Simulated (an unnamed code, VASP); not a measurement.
# K2S: VASP beside the unnamed code

One calculation is typed for both programs; each brings its own data sets and cutoff. How far apart do they land? The cell comes out of the VASP series on this material, whose earlier steps may have relaxed, scaled or displaced it; both programs get it as it stands.

Main program and level: unnamed code; plane waves, with VASP 6.6.1 beside it; relaxation of cell and atoms at PBEsol and relaxation of cell and atoms at PBE.

### 1. The starting structure

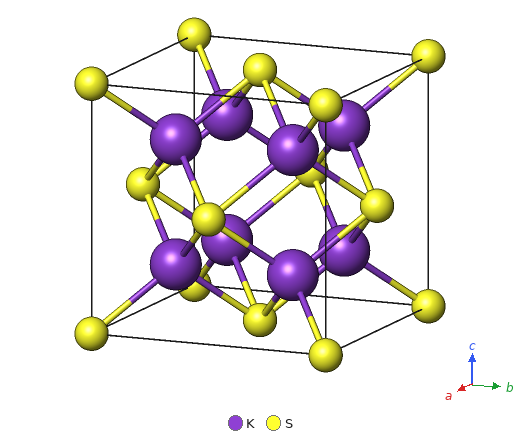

The cell as given, slightly off an axis (potassium purple, sulfur yellow). This picture shows the conventional cell, with its axes. Some periodic images of atoms are drawn too.

### 2. The unnamed code: relaxation of cell and atoms, PBEsol

The unnamed code runs on its default PAW (the set named soft_2) files.

The relaxed volume is the usual yardstick between codes: its relative difference is about their pressure difference at one cell divided by the bulk modulus.

input.yaml

```yaml
crystal:
  lattice:
    - [0.0, 3.6714300071, 3.6714300071]
    - [3.6714300071, 0.0, 3.6714300071]
    - [3.6714300071, 3.6714300071, 0.0]
  atoms:
    - { symbol: K, position: [0.75, 0.75, 0.75] }
    - { symbol: K, position: [0.25, 0.25, 0.25] }
    - { symbol: S, position: [0.0, 0.0, 0.0] }
hamiltonian:
  xc: pbesol
  pseudopotentials: { kind: paw }
kpoints:
  mp_grid: { grid: [6, 6, 6] }
scf:
  occupations: { method: gaussian, width: 0.03 }
relax:
  f_tol: 0.01
  max_steps: 60
  cell: { stress_tol: 0.05 }
output:
  forces: true
  stress: true
```

On the command line:

```console
dft run input.yaml --threads 4 --pin off --max-ram 9216MiB --backend cpu --events-out ev --progress --plain --runs-dir out
```

Numbers of over 12 decimals in the logs are rounded to 6 here.

What it wrote:

```text
Engine: dft, aarch64-unknown-linux-gnu
Pseudopotentials: kind: paw
Pseudopotential: K, paw, valence charge 9, recommended cutoff 420 eV (normal), K.paw
Pseudopotential: S, paw, valence charge 6, recommended cutoff 420 eV (normal), S.paw
Functional definition: PBEsol
  exchange = pbesol_x
  correlation = pbesol_c
Crystal: 3 atoms, lattice volume = 98.977 Å³
Basis set: ecut = 420 eV, 1917 PW (Γ), exchange–correlation on 72×72×72 points (8 copies of the dense FFT grid, shifted against one another)
Bands: 16, of which v1, the nominal top of the filled ones, is band 12 counted from 1 (11 counted from 0)
Symmetry: 48 space group operations
Space group: Fm-3m (ITA 225), of the structure as read, at distance tolerance 4.6e-5 Å
k-points: 16 of 216
Non-local potential: K, projectors of the file, l = 0: 3, l = 1: 2, l = 2: 2
Non-local potential: S, projectors of the file, l = 0: 2, l = 1: 2, l = 2: 2
PAW form: soft (Blöchl's): semilocal exchange-correlation on the pseudo side does not see the compensation charge
PAW frozen core: K, regenerated for the run's functional, and the local potential with it (the file was generated under x = pbe(κ = 0.804, μ = 0.219515), c = pbe(β = 0.066725))
PAW frozen core: S, regenerated for the run's functional, and the local potential with it (the file was generated under x = pbe(κ = 0.804, μ = 0.219515), c = pbe(β = 0.066725))
PAW one-centre angular grid: K, 110 points (default); XC on 64 Gauss nodes
PAW one-centre angular grid: S, 110 points (default); XC on 64 Gauss nodes
Initial density: superposition of atomic densities (neutral atoms: chi_scale 0, normalization atom), corrected by the library's trained network
Initial wavefunctions: pseudopotential atomic-orbital guess
Functional: x = pbesol(κ = 0.804, μ = 0.123457), c = pbesol(β = 0.046)
SCF iter   1: F=—  HF=-3920.193349 eV  |F-HF|=—  |Δ(HF+E_count)|=         —  Δρ=2.74e-3  dr2=1.05e-2  ethr=1.77e-3  ⟨swp⟩=6.1  Hψ=1452  notcnv=0
preconditioner: auto → none  [insulator: Δε(μ)=2.291 eV  Ē_g=13.898 eV  σ=0.030 eV  W_gap=1.00  n_scr=14 (ndim 8)  ℏωp=16.7 eV  f_vac=0.134  D(μ)=0.00/eV (n_scr^D=0)  ε∞_Penn≈2.4]
SCF iter   2: F=—  HF=-3920.189015 eV  |F-HF|=—  |Δ(HF+E_count)|=   4.33e-3  Δρ=9.02e-4  dr2=6.01e-4  ethr=4.39e-5  ⟨swp⟩=2.1  Hψ=581  notcnv=0
SCF iter   3: F=—  HF=-3920.188883 eV  |F-HF|=—  |Δ(HF+E_count)|=   1.32e-4  Δρ=4.24e-4  dr2=1.21e-4  ethr=2.51e-6  ⟨swp⟩=2.1  Hψ=326  notcnv=0
SCF iter   4: F=—  HF=-3920.188878 eV  |F-HF|=—  |Δ(HF+E_count)|=   5.46e-6  Δρ=1.86e-4  dr2=2.21e-5  ethr=5.02e-7  ⟨swp⟩=2.0  Hψ=289  notcnv=0
SCF iter   5: F=—  HF=-3920.188866 eV  |F-HF|=—  |Δ(HF+E_count)|=   1.18e-5  Δρ=3.84e-5  dr2=9.47e-7  ethr=9.21e-8  ⟨swp⟩=2.2  Hψ=344  notcnv=0
SCF iter   6: F=-3920.188866 eV  HF=-3920.188866 eV  |F-HF|=1.15e-9  |Δ(HF+E_count)|=   2.35e-7  Δρ=4.33e-6  dr2=1.84e-8  ethr=4.17e-10  ⟨swp⟩=4.1  Hψ=897  notcnv=0
SCF 1 converged in 6 iterations: F = -3920.188866 eV  dr2 = 1.84e-8
  greatest PAW one-centre occupation: 0.987 electrons in one spin orbital (limit 2), on the K atom at site 1 (counted from 0), in its partial waves of l = 0
relax step   1: F+E_penalty+E_count = -3920.18886646 eV  Δ(F+E_penalty+E_count) = +0.000e0 eV  max|allowed force component| = 1.388e-17 eV/Å  Δτ_max = 0.0000 Å  P = -0.050 GPa  Ω = 98.977 Å³  (6 SCF iters, dr2 threshold 1.00e-7 eV, accepted)
[...]
relax step   2: F+E_penalty+E_count = -3920.18889934 eV  Δ(F+E_penalty+E_count) = -3.289e-5 eV  max|allowed force component| = 5.667e-17 eV/Å  Δτ_max = 0.0000 Å  P = -0.022 GPa  Ω = 98.835 Å³  energy of the carried Pulay correction = +9.077e-7 eV  (4 SCF iters, dr2 threshold 6.32e-9 eV, accepted)
[...]
relax step   3: F+E_penalty+E_count = -3920.18889781 eV  Δ(F+E_penalty+E_count) = +1.533e-6 eV  max|allowed force component| = 6.091e-17 eV/Å  Δτ_max = 0.0000 Å  P = -0.022 GPa  Ω = 98.835 Å³  stress off target by 2.17e-2 GPa  SCF on the basis re-selected at this cell (its energy is not comparable with the rows above)  (4 SCF iters)
basis re-selected at this cell: Δ(F+E_penalty+E_count) = +1.533e-6 eV, ΔP = -0.000 GPa vs the last step (what re-selecting the basis moved, of the pressure what is left beyond the Pulay correction that the steps carried, after the strain that the cell walked since its last selection, with what the two solves' SCF thresholds leave and, on support functions, any second-order correction that the steps lacked; it is no m [...]
SCF converged after 4 iterations
Free energy (F): -3920.188898 eV
Harris-Foulkes:  -3920.188898 eV  (|F-HF|=8.19e-12)
Internal energy: -3920.188898 eV  (E = F + TS)
E sigma→0 (E₀):  -3920.188898 eV
Fermi energy:    3.853790 eV
--- Per-component energies (eV) ---
  E_band       = -222.507458
  E_kinetic    = 615.150602
  E_local      = -1358.222683  (includes V_loc(G=0)·N_el)
  E_nonlocal   = 55.717560
  E_hartree    = 472.248740
  E_xc         = -363.909514
  E_vxc        = -415.832724  (∫ρ·V_xc dr)
  E_paw        = -2107.798796  (= ΣΔE_a)
  E_vpaw       = -63.817735  (= ΣTr[D̂ρ^β])
  E_aug_tail   = -0.000004  (compensation charges beyond the density's cutoff)
  E_ewald      = -1233.652523
  E_core_change = 0.277720  (= ΣΔE_core)
  E_smearing   = -0.000000  (= −TS)
  E_closure    = -0.000000  (closes the sum)
  Σ components = -3920.188898   (vs F -3920.188898, Δ=0.00e0)
--- Forces (eV/Å), atoms counted from 1 ---
  atom   1  K     -0.00000000    -0.00000000    -0.00000000
  atom   2  K      0.00000000     0.00000000     0.00000000
  atom   3  S     -0.00000000     0.00000000     0.00000000
  max |Σ_I F_I| component: 1.85e-17 eV/Å
--- Stress (GPa, compression-positive) ---
       -0.021657      -0.000000      -0.000000
       -0.000000      -0.021657      -0.000000
       -0.000000      -0.000000      -0.021657
  P = ⅓ Tr σ = -0.0217 GPa (-0.217 kbar)
--- Relaxed structure (2 steps of the walk, 2 accepted, 1 SCFs on fresh bases) ---
  F+E_penalty+E_count = -3920.18889781 eV   max|allowed force component| = 6.091e-17 eV/Å   (the final SCF, on the basis selected at the relaxed cell)
  cell:  # Å, volume = 98.8349 Å³
    - [0, 3.669669, 3.669669]
    - [3.669669, 0, 3.669669]
    - [3.669669, 3.669669, 0]
  atoms:
    - { symbol: K, position: [0.75, 0.75, 0.75] }
    - { symbol: K, position: [0.25, 0.25, 0.25] }
    - { symbol: S, position: [0, 0, 0] }
```

It took 2.2 s on 4 threads of Arm Neoverse N1, shared host; peak memory 0.35 GiB.

### 3. VASP: relaxation of cell and atoms, PBEsol

The same cell, functional, mesh and smearing now go to VASP, with its own data sets and cutoff.

Lines of VASP's logs that name or quote its potential files are left out.

INCAR

```
SYSTEM = K2S
PREC = Accurate
ENCUT = 450
EDIFF = 1E-06
NELM = 100
ISMEAR = 0
SIGMA = 0.03
LREAL = .FALSE.
ALGO = Normal
GGA = PS
NBANDS = 18
LORBIT = 11
LWAVE = .FALSE.
LCHARG = .FALSE.
KPAR = 4
IBRION = 2
NSW = 50
ISIF = 3
EDIFFG = -0.006
```

POSCAR

```
K2S
1.0
    0.0000000000      3.6714300071      3.6714300071
    3.6714300071      0.0000000000      3.6714300071
    3.6714300071      3.6714300071      0.0000000000
K S
2 1
Direct
    0.7500000000      0.7500000000      0.7500000000
    0.2500000000      0.2500000000      0.2500000000
    0.0000000000      0.0000000000      0.0000000000
```

KPOINTS

```
Automatic mesh
0
Gamma
6 6 6
0 0 0
```

PAW data sets: K_sv and S (PBE family, release 64).

On the command line:

```console
mpirun -np 4 vasp_std
```

What it wrote:

```text
[banner, memory and clock lines left out]
running    4 mpi-ranks, on    1 nodes
 distrk:  each k-point on    1 cores,    4 groups
 distr:  one band on    1 cores,    1 groups

 POSCAR found type information on POSCAR K S
 POSCAR found :  2 types and       3 ions
|                                                                             |
|               ----> ADVICE to this user running VASP <----                  |
|                                                                             |
|     You enforced a specific xc type in the INCAR file but a different       |
|     [... a line on the potential file left out ...]
|     I HOPE YOU KNOW WHAT YOU ARE DOING!                                     |
|                                                                             |

 LDA part: xc-table for (Slater+PW92), standard interpolation
 POSCAR, INCAR and KPOINTS ok, starting setup
 FFT: planning ... GRIDC
 FFT: planning ... GRID_SOFT
 FFT: planning ... GRID
 WAVECAR not read
 entering main loop
       N       E                     dE             d eps       ncg     rms          rms(c)
DAV:   1     0.142816137284E+03    0.14282E+03   -0.10389E+04   576   0.104E+03
DAV:   2     0.108712030048E+01   -0.14173E+03   -0.13912E+03   624   0.297E+02
DAV:   3    -0.109107727658E+02   -0.11998E+02   -0.11962E+02  1024   0.670E+01
DAV:   4    -0.111871602540E+02   -0.27639E+00   -0.27627E+00   824   0.957E+00
DAV:   5    -0.111975496916E+02   -0.10389E-01   -0.10389E-01   936   0.131E+00    0.529E+00
DAV:   6    -0.993679494435E+01    0.12608E+01   -0.35489E+00   734   0.779E+00    0.486E+00
DAV:   7    -0.985701705510E+01    0.79778E-01   -0.91427E-01   732   0.334E+00    0.351E+00
DAV:   8    -0.987881669821E+01   -0.21800E-01   -0.30329E-01   640   0.225E+00    0.120E+00
DAV:   9    -0.985953938123E+01    0.19277E-01   -0.10499E-01   660   0.101E+00    0.498E-01
DAV:  10    -0.986397962381E+01   -0.44402E-02   -0.94827E-03   618   0.426E-01    0.170E-01
DAV:  11    -0.986341657526E+01    0.56305E-03   -0.42055E-03   786   0.209E-01    0.125E-01
DAV:  12    -0.986360989499E+01   -0.19332E-03   -0.12748E-03   620   0.112E-01    0.955E-02
DAV:  13    -0.986360644765E+01    0.34473E-05   -0.50620E-04   690   0.743E-02    0.208E-02
DAV:  14    -0.986360733121E+01   -0.88356E-06   -0.16435E-05   652   0.191E-02    0.426E-03
DAV:  15    -0.986360764386E+01   -0.31266E-06   -0.16453E-06   652   0.490E-03
   1 F= -.98636076E+01 E0= -.98636076E+01  d E =-.986361E+01
 curvature:   0.00 expect dE= 0.000E+00 dE for cont linesearch  0.000E+00
 trial: gam= 0.00000 g(F)=  0.379E-50 g(S)=  0.155E-05 ort = 0.000E+00 (trialstep = 0.100E+01)
 search vector abs. value=  0.155E-05
 reached required accuracy - stopping structural energy minimisation
```

Hardware: 4 MPI ranks of AMD EPYC 7R43 (Zen 3), shared host.

OUTCAR, selected parts (step 3):

```text
ion  position               nearest neighbor table
   1  0.750  0.750  0.750-   3 3.18   3 3.18   3 3.18   3 3.18   2 3.67   2 3.67   2 3.67   2 3.67
                             2 3.67   2 3.67
   2  0.250  0.250  0.250-   3 3.18   3 3.18   3 3.18   3 3.18   1 3.67   1 3.67   1 3.67   1 3.67
                             1 3.67   1 3.67
   3  0.000  0.000  0.000-   1 3.18   2 3.18   1 3.18   1 3.18   1 3.18   2 3.18   2 3.18   2 3.18

  LATTYP: Found a face centered cubic cell.
 ALAT       =     7.3428600142

 Subroutine GETGRP returns: Found 48 space group operations
 (whereof 48 operations were pure point group operations)

The static configuration has the point symmetry O_h .

 Found     16 irreducible k-points:

   k-points           NKPTS =     16   k-points in BZ     NKDIM =     16   number of bands    NBANDS=     18

   dimension x,y,z NGX =    36 NGY =   36 NGZ =   36
   dimension x,y,z NGXF=    72 NGYF=   72 NGZF=   72

   ENCUT  =  450.0 eV  33.07 Ry    5.75 a.u.   8.98  8.98  8.98*2*pi/ulx,y,z

   NELECT =      24.0000    total number of electrons

 k-points in reciprocal lattice and weights: Automatic mesh
   0.00000000  0.00000000  0.00000000       0.005
   0.16666667  0.00000000  0.00000000       0.037
   0.33333333  0.00000000  0.00000000       0.037
   0.50000000  0.00000000  0.00000000       0.019
   0.16666667  0.16666667  0.00000000       0.028
   0.33333333  0.16666667  0.00000000       0.111
   0.50000000  0.16666667  0.00000000       0.111
  -0.33333333  0.16666667  0.00000000       0.111
  -0.16666667  0.16666667  0.00000000       0.056
[...]
-0.33333333  0.33333333  0.16666667       0.111
  -0.33333333  0.50000000  0.16666667       0.056

 average (electrostatic) potential at core
       1 -36.4812       2 -36.4812       3 -89.0074

 E-fermi :  -0.2174

 k-point     1 :       0.0000    0.0000    0.0000
  band No.  band energies     occupation
    ...
      8     -12.7579      2.00000
      9      -9.9771      2.00000
     10      -0.5885      2.00000
     11      -0.5885      2.00000
     12      -0.5885      2.00000
     13       1.9748      0.00000
     14       5.0510      0.00000
     15       5.0510      0.00000
     16       7.1724      0.00000
     17       7.1724      0.00000
    ...

 k-point     2 :       0.1667    0.0000    0.0000
  band No.  band energies     occupation
    ...
      8     -12.7778      2.00000
      9      -9.9148      2.00000
     10      -0.7701      2.00000
     11      -0.5527      2.00000
     12      -0.5527      2.00000
     13       2.5390      0.00000
     14       5.0992      0.00000
     15       5.0992      0.00000
     16       6.5791      0.00000
     17       7.3122      0.00000
    ...

 k-point     3 :       0.3333    0.0000    0.0000
  band No.  band energies     occupation
    ...
      8     -12.8303      2.00000
      9      -9.7992      2.00000
     10      -0.9665      2.00000
     11      -0.4805      2.00000
     12      -0.4805      2.00000
     13       3.5699      0.00000
     14       5.2809      0.00000
     15       5.2809      0.00000
     16       5.5847      0.00000
     17       7.1843      0.00000
    ...

  Total        0.0056668      0.0056668      0.0056668     -0.0000000     -0.0000000      0.0000000
  in kB        0.0917309      0.0917309      0.0917309     -0.0000000     -0.0000000      0.0000000
  external PRESSURE =       0.0917309 kB  Pullay stress =       0.0000000 kB

  energy-cutoff  :      450.00
  volume of cell :       98.98
      direct lattice vectors                 reciprocal lattice vectors
     0.000000000  3.671430007  3.671430007    -0.136186717  0.136186717  0.136186717
     3.671430007  0.000000000  3.671430007     0.136186717 -0.136186717  0.136186717
     3.671430007  3.671430007  0.000000000     0.136186717  0.136186717 -0.136186717

 POSITION                                       TOTAL-FORCE (eV/Angst)
 -----------------------------------------------------------------------------------
      5.50715      5.50715      5.50715        -0.000000     -0.000000     -0.000000
      1.83572      1.83572      1.83572         0.000000      0.000000      0.000000
      0.00000      0.00000      0.00000         0.000000      0.000000      0.000000
 -----------------------------------------------------------------------------------
    total drift:                                0.000000      0.000000      0.000000

  FREE ENERGIE OF THE ION-ELECTRON SYSTEM (eV)
  ---------------------------------------------------
  free  energy   TOTEN  =        -9.8636076439 eV

  energy  without entropy=       -9.8636076439  energy(sigma->0) =       -9.86360764

 reached required accuracy - stopping structural energy minimisation

 total charge
# of ion       s       p       d       tot
------------------------------------------
    1        1.966   5.563   0.037   7.566
    2        1.966   5.563   0.037   7.566
    3        1.310   2.383   0.000   3.693
--------------------------------------------------
tot          5.242  13.509   0.075  18.826

[... 3 further parts left out ...]
```

CONTCAR:

```
K2S
   1.00000000000000
     0.0000000000000000    3.6714300071000001    3.6714300071000001
     3.6714300071000001    0.0000000000000000    3.6714300071000001
     3.6714300071000001    3.6714300071000001    0.0000000000000000
  K               S
     2     1
Direct
     0.7500000000000000    0.7500000000000000    0.7500000000000000
     0.2500000000000000    0.2500000000000000    0.2500000000000000
     0.0000000000000000    0.0000000000000000    0.0000000000000000
```

### 4. Comparison

Known differences besides the PAW data sets themselves: both relaxations stop at a tolerance, which leaves soft axes loose, and VASP keeps its plane-wave basis; the cutoff is 420 eV in the unnamed code and 450 eV in VASP; the unnamed code makes its cores anew for this functional, VASP keeps those of its PBE data sets; VASP leaves aspherical gradient terms in its spheres out (LASPH is not set), the unnamed code keeps them; the unnamed code adds a Pulay correction to the stress that steers its cell, VASP none. Total energies have different zeros and are not compared.

Both answers:

| quantity | unnamed code | VASP | difference |
| --- | --- | --- | --- |
| volume (Å³) | 98.83 | 98.98 | -0.14 % |
| edge a after relaxation, in the typed setting (Å) | 5.190 | 5.192 | -0.05 % |

The walks stopped with -0.02 GPa left in the unnamed code and 0.01 GPa in VASP; each walk ends within a tolerance, so the volume difference is uncertain by about these residues over the bulk modulus, most in soft cells.

(Continued in part 2 of 2.)

[Lines on the potential files, build, host, timing and source positions are cut from VASP's logs without a mark.]

[Logs are printed without paths, hosts, clocks, repeated set-up lines and the standing remarks that a program may print on its own settings, such as how far it seeks lower states.]

[Hosts, paths, dates, database ids (printed as entryN), source tags and the programs' standing remarks are cut or masked in the printed files.]
